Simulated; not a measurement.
**C₅H₁₅AsSi: one molecule under many settings**

Aim: run C₅H₁₅AsSi under a spread of inputs, and see what each costs and gives.

The runs use an electronic-structure code, Gaussian basis; the settings change from run to run.

### Step 1. The molecule

An earlier PBE0-D4 in a triple-zeta def2 set relaxation fixed the geometry.

SMILES `CC[As]([SiH3])C(C)C`, 22 atoms, charge 0, spin multiplicity 1.

Atoms are counted from 1 here; the program's logs count them from 0.

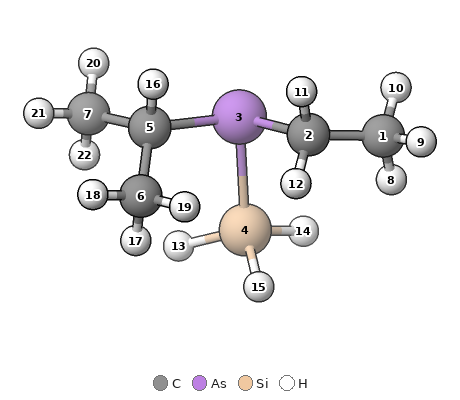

The structure; carbon grey, arsenic purple, silicon light orange, hydrogen white; atoms are numbered from 1 in the order of the file.

### Step 2. r2SCAN0/aug-cc-pVDZ

Set apart from the defaults: atoms shaken by 0.03 Å, density fitting with cc-pVTZ-jkfit, a point charge of 2.00 e beside it, D4 dispersion, the search for lower states set to off.

The input, in.yaml:

```yaml
crystal:
  periodic: [false, false, false]
  atoms:
    - {symbol: C, position_ang: [-0.843973, -2.646211, -1.442775]}
    - {symbol: C, position_ang: [-0.170481, -1.863877, -0.280496]}
    - {symbol: As, position_ang: [0.592446, -0.190242, -0.958899]}
    - {symbol: Si, position_ang: [-1.521766, 1.043846, -1.146070]}
    - {symbol: C, position_ang: [1.189404, 0.631500, 0.808397]}
    - {symbol: C, position_ang: [0.175138, 0.702521, 1.838018]}
    - {symbol: C, position_ang: [1.883754, 1.957413, 0.524762]}
    - {symbol: H, position_ang: [-1.755863, -2.074464, -1.842806]}
    - {symbol: H, position_ang: [-1.102020, -3.639181, -1.112216]}
    - {symbol: H, position_ang: [-0.131354, -2.758141, -2.285378]}
    - {symbol: H, position_ang: [0.710378, -2.457582, 0.071231]}
    - {symbol: H, position_ang: [-0.820485, -1.733452, 0.492778]}
    - {symbol: H, position_ang: [-1.221130, 2.466666, -1.037739]}
    - {symbol: H, position_ang: [-2.102144, 0.688088, -2.483257]}
    - {symbol: H, position_ang: [-2.485809, 0.575228, -0.056628]}
    - {symbol: H, position_ang: [1.945886, -0.093038, 1.106950]}
    - {symbol: H, position_ang: [-0.589591, 1.411644, 1.654475]}
    - {symbol: H, position_ang: [0.622418, 1.107478, 2.781314]}
    - {symbol: H, position_ang: [-0.311145, -0.263633, 2.082209]}
    - {symbol: H, position_ang: [2.602879, 1.905200, -0.241117]}
    - {symbol: H, position_ang: [2.334630, 2.355830, 1.454273]}
    - {symbol: H, position_ang: [1.119496, 2.689451, 0.217383]}
basis:
  gaussian: {orbitals: aug-cc-pVDZ, fitting: {mean_field: cc-pVTZ-jkfit}, point_charges: [{charge: 2.00, position_ang: [5.884, 0.086, 0.508]}]}
hamiltonian: {xc: {name: r2SCAN0}, dispersion: d4}
scf: {lower_state_search: off}
```

Started as:

```
> dft run in.yaml --threads 4 --pin off --events-out ev --progress --plain --max-ram 66560MiB --backend cuda --devices 0, --max-vram 37GiB
```

Standard output:

```text
Functional definition: r2SCAN0
  name "r2SCAN0"
  cite "Bursch, Neugebauer, Ehlert & Grimme, J. Chem. Phys. 156, 134105 (2022) doi:10.1063/5.0086040"
  cite "Furness, Kaplan, Ning, Perdew & Sun, J. Phys. Chem. Lett. 11, 8208 (2020) doi:10.1021/acs.jpclett.0c02405"
  cite "Furness, Kaplan, Ning, Perdew & Sun, J. Phys. Chem. Lett. 11, 9248 (2020) doi:10.1021/acs.jpclett.0c03077"
  parent r2scan
  parameter a = 0.25
  parameter k0 = 0.174
  parameter k1 = 0.065
  parameter a1 = 4.9479
  exchange = (1 - a)*r2scan_x(k0 = k0, k1 = k1, a1 = a1) + a*exact_x
  correlation = r2scan_c
these checks for a lower state are left out or cut short: stability, starts, cluster_reference, orbital_swaps, neighbouring_geometries, increment
1173 factors; integrals over basis functions are off by at most 1.7e-1 eV
mean field evaluation 1: about -74125.7069 eV, gradient 8.5e1 eV
mean field evaluation 2: about -74088.9784 eV, gradient 1.4e2 eV
mean field evaluation 4: about -74140.1651 eV, gradient 3.2e1 eV
mean field evaluation 8: about -74146.1203 eV, gradient 1.9e0 eV
mean field evaluation 16: about -74146.1525 eV, gradient 6.3e-3 eV
mean field -74146.15248690 eV, -2724.8208458262 hartree, gradient 4.2e-6 eV, S^2 0.000000; 0 other end points of the search recorded, 0 dependent functions left out
reference -74146.15251308 eV, -2724.8208467884 hartree; 46, 46 occupied and 267, 267 virtual orbitals, 1173 factors
Total energy: -74146.34668444 eV, -2724.8279824542 hartree
Checks for a lower state left out: stability, starts, cluster_reference, orbital_swaps, neighbouring_geometries, increment
```

Wall time 3.2 s (1 × H100 (card shared with other runs) with 4 threads of AMD EPYC 7R13, shared host); peak host memory 0.8 GiB.

### Step 3. RPBE/def2-TZVP

This run has charge +1, multiplicity 2.

The input, in.yaml:

```yaml
crystal:
  periodic: [false, false, false]
  atoms:
    - {symbol: C, position_ang: [-0.832436, -2.638378, -1.437966]}
    - {symbol: C, position_ang: [-0.166019, -1.866386, -0.313287]}
    - {symbol: As, position_ang: [0.572909, -0.139027, -0.950395]}
    - {symbol: Si, position_ang: [-1.494754, 0.985771, -1.149760]}
    - {symbol: C, position_ang: [1.195855, 0.633719, 0.784284]}
    - {symbol: C, position_ang: [0.153472, 0.727928, 1.881512]}
    - {symbol: C, position_ang: [1.848356, 1.978901, 0.510807]}
    - {symbol: H, position_ang: [-1.706234, -2.108156, -1.826431]}
    - {symbol: H, position_ang: [-1.172294, -3.619049, -1.094086]}
    - {symbol: H, position_ang: [-0.147851, -2.797011, -2.274649]}
    - {symbol: H, position_ang: [0.686605, -2.423461, 0.085098]}
    - {symbol: H, position_ang: [-0.863198, -1.697378, 0.509442]}
    - {symbol: H, position_ang: [-1.293370, 2.455138, -1.017068]}
    - {symbol: H, position_ang: [-2.065092, 0.720220, -2.497920]}
    - {symbol: H, position_ang: [-2.496774, 0.550688, -0.134735]}
    - {symbol: H, position_ang: [1.972298, -0.077122, 1.090745]}
    - {symbol: H, position_ang: [-0.627426, 1.450213, 1.625788]}
    - {symbol: H, position_ang: [0.613447, 1.067951, 2.816174]}
    - {symbol: H, position_ang: [-0.329967, -0.229464, 2.083433]}
    - {symbol: H, position_ang: [2.630144, 1.904421, -0.248257]}
    - {symbol: H, position_ang: [2.299771, 2.380262, 1.423851]}
    - {symbol: H, position_ang: [1.113260, 2.710221, 0.162021]}
basis:
  gaussian: {orbitals: def2-TZVP}
total_charge: 1
magnetization: {spin_polarized: true, initial_magnetization: 1}
hamiltonian: {xc: {name: RPBE}}
output: {forces: true}
```

The command is unchanged.

Standard output, cut to the lines that bear on the results:

```text
Functional definition: RPBE
  name "RPBE"
  cite "Hammer, Hansen & Nørskov, Phys. Rev. B 59, 7413 (1999) doi:10.1103/PhysRevB.59.7413"
  cite "Perdew, Burke & Ernzerhof, Phys. Rev. Lett. 77, 3865 (1996) doi:10.1103/PhysRevLett.77.3865"
[...]
2185 factors; their error is unknown
[...]
mean field -74139.56794765 eV, -2724.5788684721 hartree, gradient 6.1e-5 eV, S^2 0.752650; 3 other end points of the search recorded, 0 dependent functions left out
[...]
reference -74139.56800398 eV, -2724.5788705421 hartree; 46, 45 occupied and 284, 285 virtual orbitals, 2185 factors
Total energy: -74139.56800398 eV, -2724.5788705421 hartree
Atom 0 at    -0.832436    -2.638378    -1.437966 Å, force    -0.181517    -0.086175    -0.284180 eV/Å
Atom 1 at    -0.166019    -1.866386    -0.313287 Å, force     0.711434    -0.859184    -0.749402 eV/Å
[...]
Atom 12 at    -1.293370     2.455138    -1.017068 Å, force     0.254347     0.013085     0.056944 eV/Å
Atom 13 at    -2.065092     0.720220    -2.497920 Å, force     0.087892    -0.116028    -0.088609 eV/Å
Atom 14 at    -2.496774     0.550688    -0.134735 Å, force     0.280404    -0.365161     0.236543 eV/Å
Atom 15 at     1.972298    -0.077122     1.090745 Å, force     0.171213    -0.185786     0.059839 eV/Å
Atom 16 at    -0.627426     1.450213     1.625788 Å, force    -0.164970     0.189996     0.067341 eV/Å
Atom 17 at     0.613447     1.067951     2.816174 Å, force     0.344453     0.078041     0.055127 eV/Å
Atom 18 at    -0.329967    -0.229464     2.083433 Å, force    -0.101206    -0.165751     0.191159 eV/Å
Atom 19 at     2.630144     1.904421    -0.248257 Å, force     0.256903     0.056561    -0.108657 eV/Å
Atom 20 at     2.299771     2.380262     1.423851 Å, force     0.086936     0.033133     0.161214 eV/Å
Atom 21 at     1.113260     2.710221     0.162021 Å, force    -0.108589     0.210328    -0.038202 eV/Å
Dipole moment:     0.028108    -0.118487     0.161585 e Å
```

It took 7 s on 1 × H100 (card shared with other runs) with 4 threads of AMD EPYC 7R13, shared host; peak host memory 0.91 GiB.

Largest force 2.098 eV/Å, ⟨S²⟩ 0.753.

### Step 4. wB97M-V/cc-pVTZ-DK

Options: a point charge of 0.50 e beside it, high accuracy.

Changes to in.yaml since step 3:

```diff
@@ -26,6 +26,4 @@
 basis:
-  gaussian: {orbitals: def2-TZVP}
-total_charge: 1
-magnetization: {spin_polarized: true, initial_magnetization: 1}
-hamiltonian: {xc: {name: RPBE}}
-output: {forces: true}
+  gaussian: {orbitals: cc-pVTZ-DK, point_charges: [{charge: 0.50, position_ang: [5.386, -0.621, -0.783]}]}
+hamiltonian: {xc: {name: wB97M-V}}
+accuracy: high
```

Launched as before.

Standard output, cut to the lines that bear on the results:

```text
Functional definition: wB97M-V
  name "wB97M-V"
  cite "Mardirossian & Head-Gordon, J. Chem. Phys. 144, 214110 (2016) doi:10.1063/1.4952647"
  cite "Becke, J. Chem. Phys. 107, 8554 (1997) doi:10.1063/1.475007"
  cite "Vydrov & Van Voorhis, J. Chem. Phys. 133, 244103 (2010) doi:10.1063/1.3521275"
  # Of w^i u^j: cxij and so on, Table III.
[...]
  gx(w, u) = 1 - cx + cx01*u + cx10*w
  gss(w, u) = css00 + css04*u^4 + css10*w + css20*w^2 + css43*w^4*u^3
  gos(w, u) = cos00 + cos10*w + (cos20 + cos21*u)*w^2 + (cos60 + cos61*u)*w^6
[...]
      + integral(e_c_pw_mod_opposite_spin*gos(b97_w_opposite, b97_u_opposite)) + vv10(b, c)
8048 factors; integrals over basis functions are off by at most 2.3e-8 eV
849 factors; integrals over basis functions are off by at most 2.5e-9 eV
[...]
mean field -74838.21543473 eV, -2750.2536900620 hartree, gradient 5.0e-8 eV, S^2 0.000000; 0 other end points of the search recorded, 0 dependent functions left out
reference -74838.21544169 eV, -2750.2536903178 hartree; 46, 46 occupied and 391, 391 virtual orbitals, 8048 factors
Total energy: -74838.21544169 eV, -2750.2536903178 hartree
Relativity: scalar
```

It took 26 s on 1 × H100 (card shared with other runs) with 4 threads of AMD EPYC 7R13, shared host; peak host memory 2.2 GiB.

### Step 5. HF/def2-mTZVP

Set apart from the defaults: multiplicity 3, coordinates scaled by 1.25, a grid of angular degree 23.

The input, in.yaml:

```yaml
crystal:
  periodic: [false, false, false]
  atoms:
    - {symbol: C, position_ang: [-1.040545, -3.297972, -1.797458]}
    - {symbol: C, position_ang: [-0.207524, -2.332982, -0.391609]}
    - {symbol: As, position_ang: [0.716136, -0.173784, -1.187994]}
    - {symbol: Si, position_ang: [-1.868443, 1.232214, -1.437200]}
    - {symbol: C, position_ang: [1.494818, 0.792149, 0.980354]}
    - {symbol: C, position_ang: [0.191841, 0.909910, 2.351891]}
    - {symbol: C, position_ang: [2.310445, 2.473626, 0.638509]}
    - {symbol: H, position_ang: [-2.132793, -2.635195, -2.283039]}
    - {symbol: H, position_ang: [-1.465368, -4.523811, -1.367608]}
    - {symbol: H, position_ang: [-0.184814, -3.496264, -2.843312]}
    - {symbol: H, position_ang: [0.858256, -3.029327, 0.106373]}
    - {symbol: H, position_ang: [-1.078997, -2.121722, 0.636802]}
    - {symbol: H, position_ang: [-1.616712, 3.068922, -1.271335]}
    - {symbol: H, position_ang: [-2.581365, 0.900275, -3.122400]}
    - {symbol: H, position_ang: [-3.120967, 0.688360, -0.168419]}
    - {symbol: H, position_ang: [2.465372, -0.096402, 1.363431]}
    - {symbol: H, position_ang: [-0.784282, 1.812767, 2.032235]}
    - {symbol: H, position_ang: [0.766809, 1.334939, 3.520217]}
    - {symbol: H, position_ang: [-0.412459, -0.286831, 2.604291]}
    - {symbol: H, position_ang: [3.287680, 2.380526, -0.310321]}
    - {symbol: H, position_ang: [2.874713, 2.975327, 1.779813]}
    - {symbol: H, position_ang: [1.391576, 3.387776, 0.202527]}
basis:
  gaussian: {orbitals: def2-mTZVP, final_grid: {core_spheres: 8, valence_spheres: 7, degree: 23}}
magnetization: {spin_polarized: true, initial_magnetization: 2}
hamiltonian: {xc: {name: HF}}
output: {forces: true}
```

Started as:

```
> dft run in.yaml --threads 4 --pin off --events-out ev --progress --plain --max-ram 66560MiB --backend cpu
```

Standard output, cut to the lines that bear on the results:

```text
Functional definition: HF
  name "HF"
  cite "Fock, Z. Phys. 61, 126 (1930) doi:10.1007/BF01340294"
  parent pbe
[...]
1974 factors; integrals over basis functions are off by at most 9.8e-4 eV
[...]
mean field -74026.08221320 eV, -2720.4083446544 hartree, gradient 5.0e-5 eV, S^2 2.803085; 6 other end points of the search recorded, 0 dependent functions left out
[...]
reference -74026.08221320 eV, -2720.4083446544 hartree; 47, 45 occupied and 151, 153 virtual orbitals, 1974 factors
Total energy: -74026.08221320 eV, -2720.4083446544 hartree
Atom 0 at    -1.040545    -3.297972    -1.797458 Å, force    -0.424631    -0.374618    -0.747815 eV/Å
Atom 1 at    -0.207524    -2.332982    -0.391609 Å, force    -0.752307    -3.058565     1.637724 eV/Å
Atom 2 at     0.716136    -0.173784    -1.187994 Å, force     1.535538    -1.810847     1.960506 eV/Å
[...]
Atom 12 at    -1.616712     3.068922    -1.271335 Å, force    -0.499132    -3.073953    -0.317255 eV/Å
Atom 13 at    -2.581365     0.900275    -3.122400 Å, force     1.183016     0.622492     2.879507 eV/Å
Atom 14 at    -3.120967     0.688360    -0.168419 Å, force     1.932544     0.976584    -2.109666 eV/Å
Atom 15 at     2.465372    -0.096402     1.363431 Å, force    -3.617283     3.323635    -1.377179 eV/Å
Atom 16 at    -0.784282     1.812767     2.032235 Å, force     3.752787    -3.411893     1.092691 eV/Å
Atom 17 at     0.766809     1.334939     3.520217 Å, force    -1.995901    -1.600071    -4.476068 eV/Å
Atom 18 at    -0.412459    -0.286831     2.604291 Å, force     2.412431     4.467040    -1.103340 eV/Å
Atom 19 at     3.287680     2.380526    -0.310321 Å, force    -3.721848     0.170176     3.587858 eV/Å
Atom 20 at     2.874713     2.975327     1.779813 Å, force    -2.149306    -2.026518    -4.224734 eV/Å
Atom 21 at     1.391576     3.387776     0.202527 Å, force     3.386975    -3.562820     1.651004 eV/Å
Dipole moment:     0.359879    -0.241943     0.195904 e Å
```

Wall time 58 s (4 threads of AMD EPYC 7R13, shared host); peak memory 0.87 GiB.

Largest force 5.204 eV/Å, dipole 2.29 D, ⟨S²⟩ 2.803. The spin excess of 0.80 shows a contaminated determinant.

### Step 6. PBE-QIDH/def2-mTZVP

Set apart from the defaults: multiplicity 3, a point charge of 2.00 e beside it.

The input, in.yaml:

```yaml
crystal:
  periodic: [false, false, false]
  atoms:
    - {symbol: C, position_ang: [-0.832436, -2.638378, -1.437966]}
    - {symbol: C, position_ang: [-0.166019, -1.866386, -0.313287]}
    - {symbol: As, position_ang: [0.572909, -0.139027, -0.950395]}
    - {symbol: Si, position_ang: [-1.494754, 0.985771, -1.149760]}
    - {symbol: C, position_ang: [1.195855, 0.633719, 0.784284]}
    - {symbol: C, position_ang: [0.153472, 0.727928, 1.881512]}
    - {symbol: C, position_ang: [1.848356, 1.978901, 0.510807]}
    - {symbol: H, position_ang: [-1.706234, -2.108156, -1.826431]}
    - {symbol: H, position_ang: [-1.172294, -3.619049, -1.094086]}
    - {symbol: H, position_ang: [-0.147851, -2.797011, -2.274649]}
    - {symbol: H, position_ang: [0.686605, -2.423461, 0.085098]}
    - {symbol: H, position_ang: [-0.863198, -1.697378, 0.509442]}
    - {symbol: H, position_ang: [-1.293370, 2.455138, -1.017068]}
    - {symbol: H, position_ang: [-2.065092, 0.720220, -2.497920]}
    - {symbol: H, position_ang: [-2.496774, 0.550688, -0.134735]}
    - {symbol: H, position_ang: [1.972298, -0.077122, 1.090745]}
    - {symbol: H, position_ang: [-0.627426, 1.450213, 1.625788]}
    - {symbol: H, position_ang: [0.613447, 1.067951, 2.816174]}
    - {symbol: H, position_ang: [-0.329967, -0.229464, 2.083433]}
    - {symbol: H, position_ang: [2.630144, 1.904421, -0.248257]}
    - {symbol: H, position_ang: [2.299771, 2.380262, 1.423851]}
    - {symbol: H, position_ang: [1.113260, 2.710221, 0.162021]}
basis:
  gaussian: {orbitals: def2-mTZVP, point_charges: [{charge: 2.00, position_ang: [6.400, -0.916, -0.334]}]}
magnetization: {spin_polarized: true, initial_magnetization: 2}
hamiltonian: {xc: {name: PBE-QIDH}}
```

Launched as before.

Standard output, cut to the lines that bear on the results:

```text
Functional definition: PBE-QIDH
  name "PBE-QIDH"
  cite "Brémond, Sancho-García, Pérez-Jiménez & Adamo, J. Chem. Phys. 141, 031101 (2014) doi:10.1063/1.4890314"
  cite "Perdew, Burke & Ernzerhof, Phys. Rev. Lett. 77, 3865 (1996) doi:10.1103/PhysRevLett.77.3865"
[...]
1983 factors; integrals over basis functions are off by at most 1.0e-3 eV
[...]
mean field -74103.26099605 eV, -2723.2446126105 hartree, gradient 4.4e-6 eV, S^2 2.009655; 4 other end points of the search recorded, 0 dependent functions left out
19 core orbitals not correlated: weight in the atoms' cores, before any rotation towards them, 1.000 or more for the frozen orbitals, at most 0.000 for the correlated occupied ones
reference -74103.26101465 eV, -2723.2446132939 hartree; 28, 26 occupied and 151, 153 virtual orbitals, 1983 factors
second order -30.75189686 eV of doubles, -0.00000000 eV of singles
Total energy: -74113.51164693 eV, -2723.6213170823 hartree
```

It took 24 s on 4 threads of AMD EPYC 7R13, shared host; peak memory 1.1 GiB.

⟨S²⟩ 2.010.

### Step 7. wB97X-V/def2-TZVP

This run has charge -1, multiplicity 2, a grid of angular degree 47, high accuracy.

Changes to in.yaml since step 6:

```diff
@@ -26,4 +26,7 @@
 basis:
-  gaussian: {orbitals: def2-mTZVP, point_charges: [{charge: 2.00, position_ang: [6.400, -0.916, -0.334]}]}
-magnetization: {spin_polarized: true, initial_magnetization: 2}
-hamiltonian: {xc: {name: PBE-QIDH}}
+  gaussian: {orbitals: def2-TZVP, final_grid: {core_spheres: 20, valence_spheres: 16, degree: 47}}
+total_charge: -1
+magnetization: {spin_polarized: true, initial_magnetization: 1}
+hamiltonian: {xc: {name: wB97X-V}}
+accuracy: high
+output: {forces: true}
```

Started as:

```
> dft run in.yaml --threads 4 --pin off --events-out ev --progress --plain --max-ram 66560MiB --backend cuda --devices 0, --max-vram 37GiB
```

Standard output, cut to the lines that bear on the results:

```text
Functional definition: wB97X-V
  name "wB97X-V"
  cite "Mardirossian & Head-Gordon, Phys. Chem. Chem. Phys. 16, 9904 (2014) doi:10.1039/C3CP54374A"
  cite "Becke, J. Chem. Phys. 107, 8554 (1997) doi:10.1063/1.475007"
  cite "Vydrov & Van Voorhis, J. Chem. Phys. 133, 244103 (2010) doi:10.1063/1.3521275"
[...]
      + integral(e_c_pw_opposite_spin*poly(b97_u_opposite, cos0, cos1)) + vv10(b, c)
6295 factors; integrals over basis functions are off by at most 7.1e-8 eV
756 factors; integrals over basis functions are off by at most 2.2e-9 eV
[...]
mean field -74141.18328039 eV, -2724.6382308553 hartree, gradient 4.7e-8 eV, S^2 0.755212; 6 other end points of the search recorded, 0 dependent functions left out
[...]
reference -74141.18328026 eV, -2724.6382308507 hartree; 47, 46 occupied and 283, 284 virtual orbitals, 6295 factors
Total energy: -74141.18328026 eV, -2724.6382308507 hartree
[...]
Atom 12 at    -1.293370     2.455138    -1.017068 Å, force    -0.001232     0.185262     0.299161 eV/Å
Atom 13 at    -2.065092     0.720220    -2.497920 Å, force    -0.162272     0.268974    -0.200119 eV/Å
Atom 14 at    -2.496774     0.550688    -0.134735 Å, force    -0.777112     0.501907     0.292297 eV/Å
Atom 15 at     1.972298    -0.077122     1.090745 Å, force     0.090143     0.056397     0.235700 eV/Å
Atom 16 at    -0.627426     1.450213     1.625788 Å, force    -0.101035     0.014571    -0.029979 eV/Å
Atom 17 at     0.613447     1.067951     2.816174 Å, force     0.046188     0.074445     0.197512 eV/Å
Atom 18 at    -0.329967    -0.229464     2.083433 Å, force    -0.040172    -0.071463    -0.041897 eV/Å
Atom 19 at     2.630144     1.904421    -0.248257 Å, force     0.010665    -0.043586    -0.079995 eV/Å
Atom 20 at     2.299771     2.380262     1.423851 Å, force     0.104098     0.083695     0.178385 eV/Å
Atom 21 at     1.113260     2.710221     0.162021 Å, force    -0.075771    -0.002499    -0.094228 eV/Å
Dipole moment:     0.547350    -0.013974     0.608318 e Å
```

Run time: 18 s. Hardware: 1 × H100 (card shared with other runs) with 4 threads of AMD EPYC 7R13, shared host; peak host memory 1.6 GiB.

Largest force 1.918 eV/Å, ⟨S²⟩ 0.755.

### Step 8. r2SCAN/cc-pVTZ

Options: unrestricted orbitals, D4 dispersion.

Changes to in.yaml since step 7:

```diff
@@ -26,7 +26,5 @@
 basis:
-  gaussian: {orbitals: def2-TZVP, final_grid: {core_spheres: 20, valence_spheres: 16, degree: 47}}
-total_charge: -1
-magnetization: {spin_polarized: true, initial_magnetization: 1}
-hamiltonian: {xc: {name: wB97X-V}}
-accuracy: high
+  gaussian: {orbitals: cc-pVTZ}
+magnetization: {spin_polarized: true, initial_magnetization: 0}
+hamiltonian: {xc: {name: r2SCAN}, dispersion: d4}
 output: {forces: true}
```

Launched as before.

Standard output, cut to the lines that bear on the results:

```text
Functional definition: r2SCAN
  name "r2SCAN"
  cite "Furness, Kaplan, Ning, Perdew & Sun, J. Phys. Chem. Lett. 11, 8208 (2020) doi:10.1021/acs.jpclett.0c02405"
  cite "Furness, Kaplan, Ning, Perdew & Sun, J. Phys. Chem. Lett. 11, 9248 (2020) doi:10.1021/acs.jpclett.0c03077"
  parent r2scan
[...]
2366 factors; their error is unknown
[...]
mean field -74148.12004353 eV, -2724.8931521987 hartree, gradient 3.9e-5 eV, S^2 0.000000; 0 other end points of the search recorded, 0 dependent functions left out
[...]
reference -74148.12006235 eV, -2724.8931528906 hartree; 46, 46 occupied and 391, 391 virtual orbitals, 2366 factors
Total energy: -74148.28610463 eV, -2724.8992548315 hartree
Atom 0 at    -0.832436    -2.638378    -1.437966 Å, force    -0.063785    -0.078770    -0.112335 eV/Å
Atom 1 at    -0.166019    -1.866386    -0.313287 Å, force     0.006233    -0.060620     0.149086 eV/Å
[...]
Atom 12 at    -1.293370     2.455138    -1.017068 Å, force    -0.004963     0.021216     0.001920 eV/Å
Atom 13 at    -2.065092     0.720220    -2.497920 Å, force    -0.011744     0.000804    -0.019615 eV/Å
Atom 14 at    -2.496774     0.550688    -0.134735 Å, force    -0.025829    -0.009940     0.020869 eV/Å
Atom 15 at     1.972298    -0.077122     1.090745 Å, force    -0.002191    -0.007681    -0.002961 eV/Å
Atom 16 at    -0.627426     1.450213     1.625788 Å, force     0.017163    -0.005590     0.003942 eV/Å
Atom 17 at     0.613447     1.067951     2.816174 Å, force    -0.001652    -0.001932    -0.008746 eV/Å
Atom 18 at    -0.329967    -0.229464     2.083433 Å, force     0.003775     0.019543     0.002594 eV/Å
Atom 19 at     2.630144     1.904421    -0.248257 Å, force    -0.014858     0.006974     0.017343 eV/Å
Atom 20 at     2.299771     2.380262     1.423851 Å, force    -0.009136    -0.004866    -0.007015 eV/Å
Atom 21 at     1.113260     2.710221     0.162021 Å, force     0.009564    -0.015367     0.008174 eV/Å
Dipole moment:     0.050599    -0.130604     0.279413 e Å
```

Run time: 4.8 s. Hardware: 1 × H100 (card shared with other runs) with 4 threads of AMD EPYC 7R13, shared host; peak host memory 1.1 GiB.

Largest force 0.198 eV/Å, dipole 1.50 D, ⟨S²⟩ 0.000.

(Continued in part 2 of 2.)
